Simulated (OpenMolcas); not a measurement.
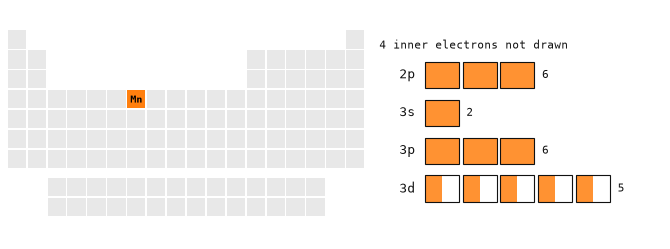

*Left, the place of manganese in the periodic table; right, the outer shells of the leading configuration of the lowest level: a box for each of the 2l + 1 orbitals, shaded by the share of the shell that is filled, with the electron count at the right.*

# Multiconfigurational calculation, with input and output: Mn²⁺

System: Mn²⁺, among 4 point charges of −1.5 e at 2.27 Å, tetrahedron (Td), whose field is part of the energies.
Method: state-averaged SS-CASPT2, IPEA shift 0.25, imaginary shift 0.1 hartree, closed shells 3s 3p correlated, active space 5 electrons in the shell 3d, basis ANO-RCC-VDZP, DKH2 scalar Hamiltonian, spin-orbit coupling by RASSI with atomic mean-field integrals (OpenMolcas).

### Input
```
&GATEWAY
Coord
1

Mn 0.0 0.0 0.0
Basis=ANO-RCC-VDZP
Group=NoSym
NoMove
AngMom=0.0 0.0 0.0
AMFI
XField
4 Angstrom 0
1.310585 1.310585 1.310585 -1.500000
1.310585 -1.310585 -1.310585 -1.500000
-1.310585 1.310585 -1.310585 -1.500000
-1.310585 -1.310585 1.310585 -1.500000
&SEWARD
&RASSCF
FileOrb=start.orb
Symmetry=1
Spin=6
nActEl=5 0 0
Inactive=9
Ras2=5
CIRoot=1 1 1
SDav=1
CIMx=300
Iter=120 100
PrWF=0.3
OrbListing=Nothing
MaxOrb=0
>>> COPY $Project.JobIph JOB001
&RASSCF
FileOrb=start.orb
Symmetry=1
Spin=4
nActEl=5 0 0
Inactive=9
Ras2=5
CIRoot=24 24 1
SDav=24
CIMx=300
Iter=120 100
PrWF=0.3
OrbListing=Nothing
MaxOrb=0
>>> COPY $Project.JobIph JOB002
&RASSCF
FileOrb=start.orb
Symmetry=1
Spin=2
nActEl=5 0 0
Inactive=9
Ras2=5
CIRoot=75 75 1
SDav=75
CIMx=300
Iter=120 100
PrWF=0.3
OrbListing=Nothing
MaxOrb=0
>>> COPY $Project.JobIph JOB003
&RASSI
NrOfJobIphs=3 1 24 75
1
1 2 3 4 5 6 7 8 9 10 11 12 13 14 15 16 17 18 19 20 21 22 23 24
1 2 3 4 5 6 7 8 9 10 11 12 13 14 15 16 17 18 19 20 21 22 23 24 25 26 27
28 29 30 31 32 33 34 35 36 37 38 39 40 41 42 43 44 45 46 47 48 49 50 51
52 53 54 55 56 57 58 59 60 61 62 63 64 65 66 67 68 69 70 71 72 73 74 75
IphNames
JOB001
JOB002
JOB003
EJob
SpinOrbit
DIPRint=1.0
SOCoupling=1000.0
Subsets=2
Property=9
'ANGMOM' 1 'ANGMOM' 2 'ANGMOM' 3 'MLTPL  1' 1 'MLTPL  1' 2 'MLTPL  1' 3
'AMFI' 1 'AMFI' 2 'AMFI' 3
SOProperty=3
'ANGMOM' 1 'ANGMOM' 2 'ANGMOM' 3
>>> COPY JOB001 $Project.JobIph
&CASPT2
Multistate=1 1
Frozen=5
IPEA=0.25
Imaginary=0.1
MaxIter=60
WThr=0.0 0.3 0.05
PrWF=0.5
NoMix
>>> COPY JOB002 $Project.JobIph
&CASPT2
Multistate=24 1 2 3 4 5 6 7 8 9 10 11 12 13 14 15 16 17 18 19 20 21 22
23 24
NoMult
Frozen=5
IPEA=0.25
Imaginary=0.1
MaxIter=60
WThr=0.0 0.3 0.05
PrWF=0.5
NoMix
>>> COPY JOB003 $Project.JobIph
&CASPT2
Multistate=75 1 2 3 4 5 6 7 8 9 10 11 12 13 14 15 16 17 18 19 20 21 22
23 24 25 26 27 28 29 30 31 32 33 34 35 36 37 38 39 40 41 42 43 44 45 46
47 48 49 50 51 52 53 54 55 56 57 58 59 60 61 62 63 64 65 66 67 68 69 70
71 72 73 74 75
NoMult
Frozen=5
IPEA=0.25
Imaginary=0.1
MaxIter=60
WThr=0.0 0.3 0.05
PrWF=0.5
NoMix
```

The file start.orb holds starting orbitals from an earlier step. A driver script formed the levels outside the program, from RASSI's spin-orbit matrix and the CASPT2 energies (for multi-state variants, the effective Hamiltonian), averaged over the components of each term or state. The log and the time are those of the CASPT2 step.

Hardware: 1 CPU thread, shared host.

Launched with:
```bash
OMP_NUM_THREADS=1 MOLCAS_MEM=1689 MOLCAS_PROJECT=a pymolcas a.inp > a.log  # once for each step of the input, in one work folder
```

### Output (extracts)
```
--- CASPT2 ---
Orbital specifications:
      -----------------------

      Symmetry species                           1
                                                 a
      Frozen orbitals                            5
      Inactive orbitals                          4
      Active orbitals                            5
      Secondary orbitals                        20
      Deleted orbitals                           0
      Number of basis functions                 34
Type of calculation                        SS-CASPT2
      Fock operator                              state-specific
      IPEA shift                                 0.25
      Real shift                                 0.00
      Imaginary shift                            0.10
      The input orbitals will be transformed to quasi-canonical
Reference energy:       -1159.4016202285
      E2 (Non-variational):      -0.3064848247
      Shift correction:          -0.0001354271
      E2 (Variational):          -0.3066202519
      Total energy:           -1159.7082404804
      Residual norm:              0.0000002195
      Reference weight:           0.94744
      Contributions to the CASPT2 correlation energy
      Active & Virtual Only:         -0.0671812752
      One Inactive Excited:          -0.1511782542
      Two Inactive Excited:          -0.0881252954
::    CASPT2 Root  1     Total energy:  -1159.70824048
--- CASPT2 ---
Orbital specifications:
      -----------------------

      Symmetry species                           1
                                                 a
      Frozen orbitals                            5
      Inactive orbitals                          4
      Active orbitals                            5
      Secondary orbitals                        20
      Deleted orbitals                           0
      Number of basis functions                 34
Type of calculation                        SS-CASPT2
      Fock operator                              state-specific
      IPEA shift                                 0.25
      Real shift                                 0.00
      Imaginary shift                            0.10
      The input orbitals will be transformed to quasi-canonical
Reference energy:       -1159.2576442475
      E2 (Non-variational):      -0.3204967253
      Shift correction:          -0.0001625920
      E2 (Variational):          -0.3206593173
      Total energy:           -1159.5783035648
      Residual norm:              0.0000000934
      Reference weight:           0.94333
      Contributions to the CASPT2 correlation energy
      Active & Virtual Only:         -0.0730412915
      One Inactive Excited:          -0.1594722873
      Two Inactive Excited:          -0.0879831465
Reference energy:       -1159.2576442475
      E2 (Non-variational):      -0.3205771697
      Shift correction:          -0.0001621294
      E2 (Variational):          -0.3207392991
      Total energy:           -1159.5783835466
      Residual norm:              0.0000000792
      Reference weight:           0.94331
      Contributions to the CASPT2 correlation energy
      Active & Virtual Only:         -0.0730852201
      One Inactive Excited:          -0.1595052086
      Two Inactive Excited:          -0.0879867409
::    CASPT2 Root  1     Total energy:  -1159.57830356
::    CASPT2 Root  2     Total energy:  -1159.57838355
::    CASPT2 Root  3     Total energy:  -1159.57808351
::    CASPT2 Root  4     Total energy:  -1159.57665801
::    CASPT2 Root  5     Total energy:  -1159.57735205
::    CASPT2 Root  6     Total energy:  -1159.57726417
::    CASPT2 Root  7     Total energy:  -1159.57724022
::    CASPT2 Root  8     Total energy:  -1159.57748046
::    CASPT2 Root  9     Total energy:  -1159.57734920
::    CASPT2 Root 10     Total energy:  -1159.56495926
::    CASPT2 Root 11     Total energy:  -1159.56497623
::    CASPT2 Root 12     Total energy:  -1159.56476501
::    CASPT2 Root 13     Total energy:  -1159.55135071
::    CASPT2 Root 14     Total energy:  -1159.55134476
::    CASPT2 Root 15     Total energy:  -1159.55128477
::    CASPT2 Root 16     Total energy:  -1159.55149460
::    CASPT2 Root 17     Total energy:  -1159.55147974
::    CASPT2 Root 18     Total energy:  -1159.49602909
::    CASPT2 Root 19     Total energy:  -1159.49420043
::    CASPT2 Root 20     Total energy:  -1159.49412340
::    CASPT2 Root 21     Total energy:  -1159.49427428
::    CASPT2 Root 22     Total energy:  -1159.49448963
::    CASPT2 Root 23     Total energy:  -1159.49482270
::    CASPT2 Root 24     Total energy:  -1159.49494794
--- CASPT2 ---
Orbital specifications:
      -----------------------

      Symmetry species                           1
                                                 a
      Frozen orbitals                            5
      Inactive orbitals                          4
      Active orbitals                            5
      Secondary orbitals                        20
      Deleted orbitals                           0
      Number of basis functions                 34
Type of calculation                        SS-CASPT2
      Fock operator                              state-specific
      IPEA shift                                 0.25
      Real shift                                 0.00
      Imaginary shift                            0.10
      The input orbitals will be transformed to quasi-canonical
Reference energy:       -1159.1966260526
      E2 (Non-variational):      -0.3208921441
      Shift correction:          -0.0001631207
      E2 (Variational):          -0.3210552648
      Total energy:           -1159.5176813174
      Residual norm:              0.0000005898
      Reference weight:           0.94312
      Contributions to the CASPT2 correlation energy
      Active & Virtual Only:         -0.0711261029
      One Inactive Excited:          -0.1678501459
      Two Inactive Excited:          -0.0819158953
Reference energy:       -1159.1966260526
      E2 (Non-variational):      -0.3208237075
      Shift correction:          -0.0001634367
      E2 (Variational):          -0.3209871442
      Total energy:           -1159.5176131968
      Residual norm:              0.0000005796
      Reference weight:           0.94316
      Contributions to the CASPT2 correlation energy
      Active & Virtual Only:         -0.0710872382
      One Inactive Excited:          -0.1678331377
      Two Inactive Excited:          -0.0819033315
::    CASPT2 Root  1     Total energy:  -1159.51768132
::    CASPT2 Root  2     Total energy:  -1159.51761320
::    CASPT2 Root  3     Total energy:  -1159.51765486
::    CASPT2 Root  4     Total energy:  -1159.51749930
::    CASPT2 Root  5     Total energy:  -1159.51751619
::    CASPT2 Root  6     Total energy:  -1159.51748743
::    CASPT2 Root  7     Total energy:  -1159.51696875
::    CASPT2 Root  8     Total energy:  -1159.51667661
::    CASPT2 Root  9     Total energy:  -1159.51767362
::    CASPT2 Root 10     Total energy:  -1159.51710382
::    CASPT2 Root 11     Total energy:  -1159.51744870
::    CASPT2 Root 12     Total energy:  -1159.51658834
::    CASPT2 Root 13     Total energy:  -1159.51673125
::    CASPT2 Root 14     Total energy:  -1159.50651009
::    CASPT2 Root 15     Total energy:  -1159.50611345
::    CASPT2 Root 16     Total energy:  -1159.50625507
::    CASPT2 Root 17     Total energy:  -1159.50672303
::    CASPT2 Root 18     Total energy:  -1159.50675879
::    CASPT2 Root 19     Total energy:  -1159.50131867
::    CASPT2 Root 20     Total energy:  -1159.50142746
::    CASPT2 Root 21     Total energy:  -1159.50133690
::    CASPT2 Root 22     Total energy:  -1159.50121606
::    CASPT2 Root 23     Total energy:  -1159.49752494
::    CASPT2 Root 24     Total energy:  -1159.49751691
::    CASPT2 Root 25     Total energy:  -1159.49752367
::    CASPT2 Root 26     Total energy:  -1159.48067386
::    CASPT2 Root 27     Total energy:  -1159.48057445
::    CASPT2 Root 28     Total energy:  -1159.48061313
::    CASPT2 Root 29     Total energy:  -1159.48035323
::    CASPT2 Root 30     Total energy:  -1159.48033510
```

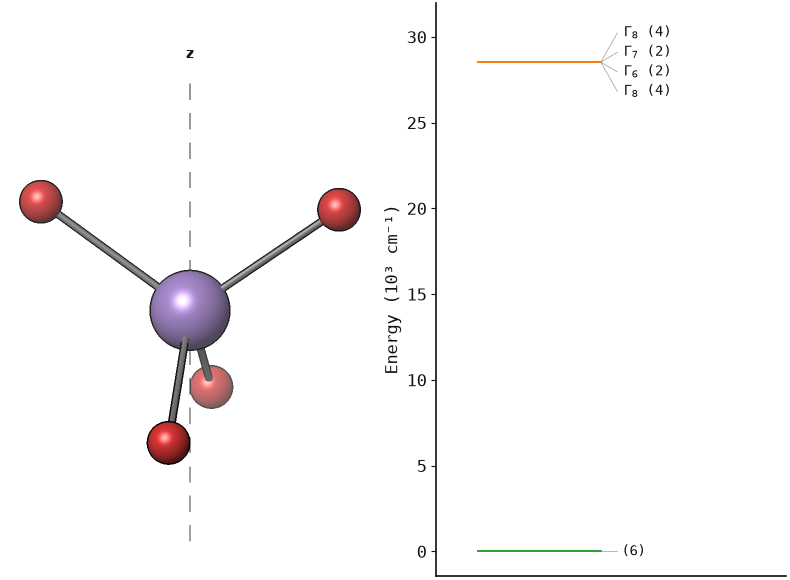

*Mn²⁺ (3d⁵) among 4 point charges of −1.5 e at 2.27 Å, arranged as: tetrahedron (Td), with its levels. Labels give the representation in O, Td, D4 or D3 as the site allows (double group for half-integer spin) where it could be assigned and, in brackets, the degeneracy; spin-free states, where drawn, share the zero of the spin-orbit levels.*

The ground level is 6-fold degenerate, 100 % from states of spin multiplicity 6. The next level lies at 28,500 cm⁻¹ (Γ₈).

### Summary

- outcome: converged
- energy of the lowest spin-free term: −1159.70824 hartree
- energy of the lowest spin-orbit level: −1159.70832 hartree
- CASPT2 correlation energy: −0.3066 hartree
- largest spread among components of a term: 125.1 cm⁻¹
- lowest reference weight: 0.933
- wall time: 9.6 s

### Remarks

The components of ²T2, which symmetry makes degenerate, are split by 125 cm⁻¹ in CASPT2, and those of 6 more by over 50 cm⁻¹. This is an artefact; the levels of such states rest on averages and are uncertain by about as much. To bear in mind: point charges lack covalency, field too small at true ligand charges.
